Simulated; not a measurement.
# Spin-resolved density of states of GdTiSi

GdTiSi, tetragonal, space group P4/nmm (No. 129), with a = 4.046 Å and c = 7.640 Å. Calculated with the PBEsol functional (a plane-wave cutoff of 420 eV and 8 × 8 × 6 k-points); the density of states was taken on 14 × 14 × 8 k-points. Moments: Gd 7.1 μB and Ti −0.4 μB, where a minus sign marks those against the net moment; whether another order lies lower isn't shown here.

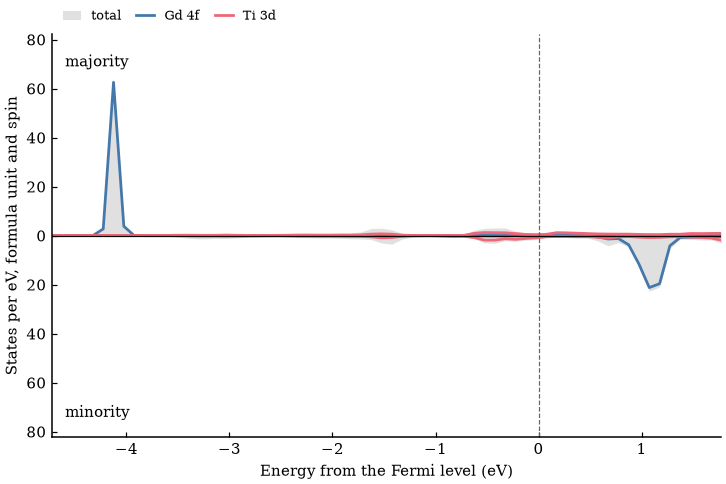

Filled majority states outnumber filled minority ones by 6.98 per formula unit: that is the net spin moment in μB. At the Fermi level the two spins have 0.96 (majority) and 1.4 (minority) states per eV and formula unit. Without a U, PBEsol puts filled 4f states too high and empty ones too low, by several eV in all.

Cost of the run (SCF, bands and DOS, PBEsol, spin-polarised, GdTiSi, 6 atoms, k-mesh 8×8×6, cutoff 420 eV, dense mesh 14×14×8): 64 s of wall time on 4 threads of Arm Neoverse V2, shared host.
